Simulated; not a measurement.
# How many bands does the GW gap of AlBO3 (R-3c) need?

How do accuracy and time trade against each other in G0W0 on AlBO3 (R-3c)?

Main program and level: unnamed code; G0W0 on PBE, plane waves, PAW.

## 1. The starting structure

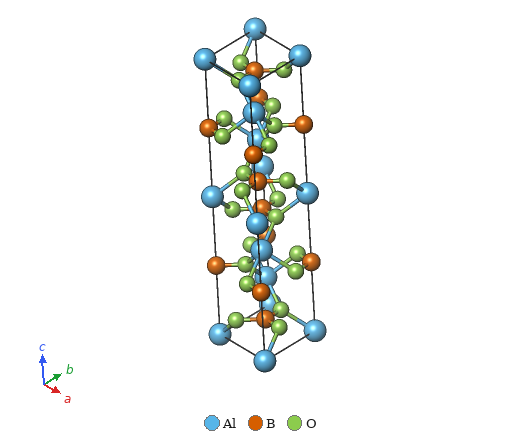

The cell as given, slightly off an axis (aluminium blue, boron orange, oxygen green). This picture shows the conventional cell, with its axes. Bonds to atoms that aren't drawn are left out. Some periodic images of atoms are drawn too.

Coordinates:

```cif
data_structure
_symmetry_space_group_name_H-M 'P 1'
_symmetry_Int_Tables_number 1
_cell_length_a 5.2568
_cell_length_b 5.2568
_cell_length_c 5.2568
_cell_angle_alpha 50.248
_cell_angle_beta 50.248
_cell_angle_gamma 50.248
_cell_volume 79.06
loop_
_atom_site_label
_atom_site_type_symbol
_atom_site_fract_x
_atom_site_fract_y
_atom_site_fract_z
_atom_site_occupancy
Al1 Al 0.00000 0.00000 0.00000 1
Al2 Al 0.50000 0.50000 0.50000 1
B3 B 0.25000 0.25000 0.25000 1
B4 B 0.75000 0.75000 0.75000 1
O5 O 0.94098 0.55902 0.25000 1
O6 O 0.25000 0.94098 0.55902 1
O7 O 0.55902 0.25000 0.94098 1
O8 O 0.05902 0.44098 0.75000 1
O9 O 0.75000 0.05902 0.44098 1
O10 O 0.44098 0.75000 0.05902 1
```

The cell and positions come from the Crystallography Open Database and are kept as given unless a step says otherwise. The default PAW set here is soft_2. Its files were made with PBE.

## 2. 116 empty bands, screening to 75 eV

Now the one-shot GW correction: screening in the RPA, then the self-energy of the levels asked for.

The input, input.yaml:

```yaml
crystal:
  lattice:
    - [2.2319, 1.2885880658, 4.5816666667]
    - [-2.2319, 1.2885880658, 4.5816666667]
    - [0.0, -2.5771761316, 4.5816666667]
  atoms:
    - { symbol: Al, position: [0.0, 0.0, 0.0] }
    - { symbol: Al, position: [0.5, 0.5, 0.5] }
    - { symbol: B, position: [0.25, 0.25, 0.25] }
    - { symbol: B, position: [0.75, 0.75, 0.75] }
    - { symbol: O, position: [0.94098, 0.55902, 0.25] }
    - { symbol: O, position: [0.25, 0.94098, 0.55902] }
    - { symbol: O, position: [0.55902, 0.25, 0.94098] }
    - { symbol: O, position: [0.05902, 0.44098, 0.75] }
    - { symbol: O, position: [0.75, 0.05902, 0.44098] }
    - { symbol: O, position: [0.44098, 0.75, 0.05902] }
kpoints:
  mp_grid: { grid: [4, 4, 4] }
hamiltonian:
  xc: pbe
scf:
  occupations: { method: fixed }
gw:
  n_empty_bands: 116
  ecut_chi: 75.0
  qp_bands: [v3, c3]
  qp_kpoints: band_edges
  screening: { model: contour_deformation }
```

Started as:

```sh
$ dft run input.yaml --threads 3 --pin off --max-ram 64512MiB --backend cuda --events-out ev --progress --plain --runs-dir out --devices 1 --max-vram 24GiB  # rebuilt from the run's record
```

Numbers of over 12 decimals in the logs are rounded to 6 here.

The program printed:

```text
GPUs: using 1 of 1 available (devices: 1).
Engine: dft, x86_64-unknown-linux-gnu
Pseudopotentials: kind: paw
Pseudopotential: Al, paw, valence charge 3, recommended cutoff 420 eV (normal), Al.paw
Pseudopotential: B, paw, valence charge 3, recommended cutoff 420 eV (normal), B.paw
Pseudopotential: O, paw, valence charge 6, recommended cutoff 420 eV (normal), O.paw
Functional definition: PBE
  parameter kappa = 0.804
  parameter beta = 0.066725
  exchange = pbe_x(kappa = kappa, mu = beta*pi^2/3)
  correlation = pbe_c(beta = beta)
device memory: the entry about to start is reckoned to put 1.6 GiB on a device that reports 72.0 GiB free (of which the cap on the GPU budget leaves the run 24.0 GiB)
GPU FFT provider: cuFFT
GPU libraries: cuBLAS 13.8.1, cuFFT 12.4.0, cuSOLVER 12.3.2
Crystal: 10 atoms, lattice volume = 79.061 Å³
Basis set: ecut = 420 eV, 1539 PW (Γ)
Bands: 34, of which v1, the nominal top of the filled ones, is band 24 counted from 1 (23 counted from 0)
Symmetry: 12 space group operations
Space group: R-3c (ITA 167), of the structure as read, at distance tolerance 4.3e-5 Å
k-points: 13 of 64
Non-local potential: Al, projectors of the file, l = 0: 2, l = 1: 2, l = 2: 1
Non-local potential: B, projectors of the file, l = 0: 2, l = 1: 2, l = 2: 1
Non-local potential: O, projectors of the file, l = 0: 2, l = 1: 2, l = 2: 1
PAW form: soft (Blöchl's): semilocal exchange-correlation on the pseudo side does not see the compensation charge
PAW one-centre angular grid: Al, 110 points (default); XC on 64 Gauss nodes
PAW one-centre angular grid: B, 110 points (default); XC on 64 Gauss nodes
PAW one-centre angular grid: O, 110 points (default); XC on 64 Gauss nodes
Initial density: superposition of atomic densities (neutral atoms: chi_scale 0, normalization atom), corrected by the library's trained network
Initial wavefunctions: pseudopotential atomic-orbital guess
GPU buffer pool allocated for 46656 grid points (all kernels)
GPU transforms: local potential and band sums: pruned to the plane-wave sphere, on 36×36×36
Functional: x = pbe(κ = 0.804, μ = 0.219515), c = pbe(β = 0.066725)
SCF iter   1: F=—  HF=-4803.394005 eV  |F-HF|=—  |Δ(HF+E_count)|=         —  Δρ=1.57e-3  dr2=7.01e-4  ethr=1.77e-3  ⟨swp⟩=5.0  Hψ=1697  notcnv=0  defer=98
preconditioner: auto → Resta (q_TF=auto, 2.511 Å⁻¹)  ε∞=3.6  [insulator: Δε(μ)=5.943 eV  Ē_g=18.004 eV  n_scr=20 (ndim 8)  ℏωp=28.9 eV  f_vac=0.000  ε∞_Penn≈3.6]
SCF iter   2: F=—  HF=-4803.396891 eV  |F-HF|=—  |Δ(HF+E_count)|=   2.89e-3  Δρ=8.59e-4  dr2=2.16e-4  ethr=1.46e-6  ⟨swp⟩=2.2  Hψ=886  notcnv=0  defer=104
SCF iter   3: F=—  HF=-4803.397511 eV  |F-HF|=—  |Δ(HF+E_count)|=   6.21e-4  Δρ=2.63e-4  dr2=3.59e-5  ethr=4.50e-7  ⟨swp⟩=2.0  Hψ=658  notcnv=0  defer=104
SCF iter   4: F=—  HF=-4803.397509 eV  |F-HF|=—  |Δ(HF+E_count)|=   2.15e-6  Δρ=7.18e-5  dr2=1.89e-6  ethr=7.49e-8  ⟨swp⟩=2.0  Hψ=638  notcnv=0  defer=83
SCF iter   5: F=—  HF=-4803.397510 eV  |F-HF|=—  |Δ(HF+E_count)|=   1.07e-6  Δρ=2.09e-5  dr2=1.95e-7  ethr=3.95e-9  ⟨swp⟩=2.4  Hψ=670  notcnv=0  defer=83
SCF iter   6: F=-4803.397511 eV  HF=-4803.397511 eV  |F-HF|=3.06e-9  |Δ(HF+E_count)|=   2.05e-7  Δρ=3.20e-6  dr2=3.67e-9  ethr=2.08e-10  ⟨swp⟩=11.5  Hψ=1951  notcnv=0
SCF 1 converged in 6 iterations: F = -4803.397511 eV  dr2 = 3.67e-9
  greatest PAW one-centre occupation: 0.862 electrons in one spin orbital (limit 2), on the O atom at site 9 (counted from 0), in its partial waves of l = 0
device memory: the entry about to start is reckoned to put 2.2 GiB on a device that reports 72.2 GiB free (of which the cap on the GPU budget leaves the run 24.0 GiB)
NSCF: frozen V_eff on 13 k-points
the band table was solved once the SCF had ended and its energy, with any forces and stress, was formed, with the checks that follow a solve (1803 applications of the Hamiltonian). They found nothing against the state; the energy, forces and stress were not computed again (output.eigenvalues in the input reference)
device memory: the entry about to start is reckoned to put 3.8 GiB on a device that reports 72.2 GiB free (of which the cap on the GPU budget leaves the run 24.0 GiB)
NSCF: frozen V_eff on 13 k-points
G₀W₀ screening: q 1/13
[... further progress lines ...]
device memory: the entry about to start is reckoned to put 0.5 GiB on a device that reports 72.0 GiB free (of which the cap on the GPU budget leaves the run 24.0 GiB)
NSCF: frozen V_eff on 1 k-points
device memory: the entry about to start is reckoned to put 0.5 GiB on a device that reports 71.6 GiB free (of which the cap on the GPU budget leaves the run 24.0 GiB)
NSCF: frozen V_eff on 1 k-points
device memory: the entry about to start is reckoned to put 0.5 GiB on a device that reports 71.6 GiB free (of which the cap on the GPU budget leaves the run 24.0 GiB)
NSCF: frozen V_eff on 1 k-points
SCF converged after 6 iterations
Free energy (F): -4803.397511 eV
Harris-Foulkes:  -4803.397511 eV  (|F-HF|=3.06e-9)
Internal energy: -4803.397511 eV  (E = F + TS)
E sigma→0 (E₀):  -4803.397511 eV
Fermi energy:    7.348381 eV
--- Per-component energies (eV) ---
  E_band       = 2.703522
  E_kinetic    = 1223.792331
  E_local      = -2072.887397  (includes V_loc(G=0)·N_el)
  E_nonlocal   = 330.720666
  E_hartree    = 730.257477
  E_xc         = -591.569255
  E_vxc        = -706.284711  (∫ρ·V_xc dr)
  E_paw        = -2045.609900  (= ΣΔE_a)
  E_vpaw       = -233.167463  (= ΣTr[D̂ρ^β])
  E_aug_tail   = 0.015369  (compensation charges beyond the density's cutoff)
  E_ewald      = -2378.116803
  E_smearing   = -0.000000  (= −TS)
  E_closure    = 0.000000  (closes the sum)
  Σ components = -4803.397511   (vs F -4803.397511, Δ=0.00e0)
--- Band table (eV; the first three rows and the last of 13) ---
  k-point 0: bands = [... 20 lower, 6.2581, 6.4878, 7.3484, 7.3484, 13.5255, 13.8639, 15.9306, 18.4098, ... 6 higher]
  k-point 1: bands = [... 20 lower, 6.0600, 6.5585, 6.7964, 7.2195, 13.7573, 14.9910, 15.1854, 17.8873, ... 6 higher]
  k-point 2: bands = [... 20 lower, 5.9482, 5.9482, 7.0561, 7.0561, 14.2732, 14.2732, 16.9312, 16.9312, ... 6 higher]
  k-point 12: bands = [... 20 lower, 6.7007, 6.7007, 6.7007, 6.7007, 13.8603, 13.8603, 16.5906, 16.5906, ... 6 higher]
--- G₀W₀: contour deformation, 5 samples at zero and on the imaginary axis and 2 off it, 64 q-points, 116 empty bands' worth ---
  eigenvalues of the whole cell's RPA ε∞ on this k-mesh (on a slab, of 1 + 4πα/V) = 2.8988, 3.1970, 3.1970; static W/v taken at q = 0 is 0.321494
  bands read: the sum over 140 bands ends inside a degenerate multiplet in 3 slots, whose members it reads at an even weight; the widest, k=12: bands 139 to 142 (counted from 1) at 2/4 each
  gw.qp_kpoints: band_edges: 12 of 13 stored k-points solved, in 1 pass; an edge of the gap read off the rows below is read off those points alone
    valence top: of the k-points left out ik 6 came nearest to being solved in a further pass, in band 24 (counted from 1, as in the quasiparticle table): it holds the edge there only if its correction is more favourable than any solved in that band by at least 0.508 eV; those differ by 0.127 eV
    conduction bottom: of the k-points left out ik 6 came nearest to being solved in a further pass, in band 25 (counted from 1, as in the quasiparticle table): it holds the edge there only if its correction is more favourable than any solved in that band by at least 0.925 eV; those differ by 0.253 eV
    ik  band        ε_KS         Σx   Σc(E_QP)       V_xc       Z   E_QP_lin       E_QP  E_QP is
     0    22      6.4878   -26.1536     4.7279   -20.2853  0.8056     5.3368     5.3474  root
     0    23      7.3484   -27.4452     4.8606   -21.5826  0.8093     6.3389     6.3464  root
     0    24      7.3484   -27.4452     4.8606   -21.5826  0.8093     6.3389     6.3464  root
     0    25     13.5255    -7.8105    -4.1453   -13.5797  0.8424    15.1652    15.1495  root
     0    26     13.8639   -11.0744    -4.0215   -16.5216  0.8530    15.3002    15.2897  root
     0    27     15.9306    -8.8433    -4.7330   -15.6087  0.8252    17.9979    17.9628  root
     1    22      6.5585   -26.5502     4.8016   -20.6139  0.8066     5.4133     5.4237  root
     1    23      6.7964   -26.6758     4.8231   -20.7439  0.8065     5.6777     5.6876  root
     1    24      7.2195   -27.2332     4.8713   -21.3200  0.8083     6.1693     6.1776  root
     1    25     13.7573    -7.8129    -4.1912   -13.6412  0.8420    15.4107    15.3944  root
     1    26     14.9910   -11.4709    -4.0269   -17.1189  0.8475    16.6269    16.6121  root
     1    27     15.1854    -8.5110    -4.4683   -14.8263  0.8356    17.0566    17.0323  root
     2    22      5.9482   -26.3535     4.8532   -20.2743  0.8063     4.7095     4.7222  root
     2    23      7.0561   -26.9914     4.8794   -21.0189  0.8073     5.9536     5.9631  root
     2    24      7.0561   -26.9914     4.8794   -21.0189  0.8073     5.9536     5.9631  root
     2    25     14.2732    -7.9268    -4.2957   -13.8949  0.8422    15.9632    15.9456  root
     2    26     14.2732    -7.9268    -4.2957   -13.8949  0.8422    15.9632    15.9456  root
     2    27     16.9312   -10.6511    -4.3934   -16.9320  0.8406    18.8437    18.8187  root
     3    22      6.3978   -26.2532     4.7591   -20.3344  0.8064     5.2271     5.2382  root
     3    23      6.9045   -26.9868     4.8670   -21.0274  0.8083     5.8027     5.8121  root
     3    24      6.9114   -26.8439     4.8489   -20.9032  0.8066     5.8101     5.8196  root
     3    25     13.7161    -7.8563    -4.1819   -13.6621  0.8431    15.3558    15.3400  root
     3    26     15.2709   -11.5170    -4.0534   -17.2488  0.8448    16.9658    16.9493  root
     3    27     15.2817    -8.5908    -4.4977   -14.9729  0.8333    17.1922    17.1661  root
[...]
11    26     14.5730    -8.1548    -4.3442   -14.2564  0.8374    16.3511    16.3304  root
    11    27     17.0937   -10.4214    -4.3774   -16.7066  0.8417    19.0269    19.0016  root
    12    22      6.7007   -27.0697     4.8473   -21.1324  0.8093     5.6014     5.6107  root
    12    23      6.7007   -27.0697     4.8473   -21.1324  0.8093     5.6014     5.6107  root
    12    24      6.7007   -27.0697     4.8473   -21.1324  0.8093     5.6014     5.6107  root
    12    25     13.8603    -6.8965    -4.4170   -12.8896  0.8463    15.4517    15.4365  root
    12    26     13.8603    -6.8965    -4.4170   -12.8896  0.8463    15.4517    15.4365  root
    12    27     16.5906   -11.5085    -4.3447   -17.7297  0.8370    18.4915    18.4670  root
```

It took 6.9 s on 1 × NVIDIA H100 80GB HBM3 (shared by 3 runs) with 3 threads of AMD EPYC 7R13 (Zen 3), shared host; peak memory 1.1 GiB.

Reading the cycles: dr2 is the Hartree energy of the density residual (eV), the measure of convergence; HF is the Harris–Foulkes estimate of the energy, which meets the free energy F at convergence.

This step gave:

| Property | Result |
| --- | --- |
| bands summed | 140 |
| RPA ε∞ on this mesh (eigenvalues) | 2.899, 3.197, 3.197 |
| plane waves in the screening matrix | 121 |
| q-points in the mesh | 64 |
| G0W0 gap on the mesh | 8.447 eV |
| k of the valence top | 0, 0, 0 |
| k of the conduction bottom | 0.25, 0.25, 0.25 |
| starting gap on the mesh | 5.941 eV |
| Z at the valence top | 0.8093 |
| Z at the conduction bottom | 0.8489 |
| least direct G0W0 gap on the computed points | 8.672 eV |

The gap on the mesh goes from 5.94 eV to 8.45 eV, a correction of +2.51 eV. Between the two edge states, bare exchange in place of the xc potential would open the gap by 11.64 eV, and correlation takes back 9.13 eV.

(Continued in part 2 of 2.)

[Paths, hosts, dates, memory and timing lines, banners, echoed tables and standing remarks are left out of the program output.]

[Logs are printed without paths, hosts, clocks, repeated set-up lines and the standing remarks that a program may print on its own settings, such as how far it seeks lower states.]

[Runs of the session that timed out or met a known fault of the program may be left out.]

[Cells called generated may have been cut or substituted from an entry of the Crystallography Open Database or the Materials Project.]

[Hosts, paths, dates, database ids (printed as entryN), source tags and the programs' standing remarks are cut or masked in the printed files.]
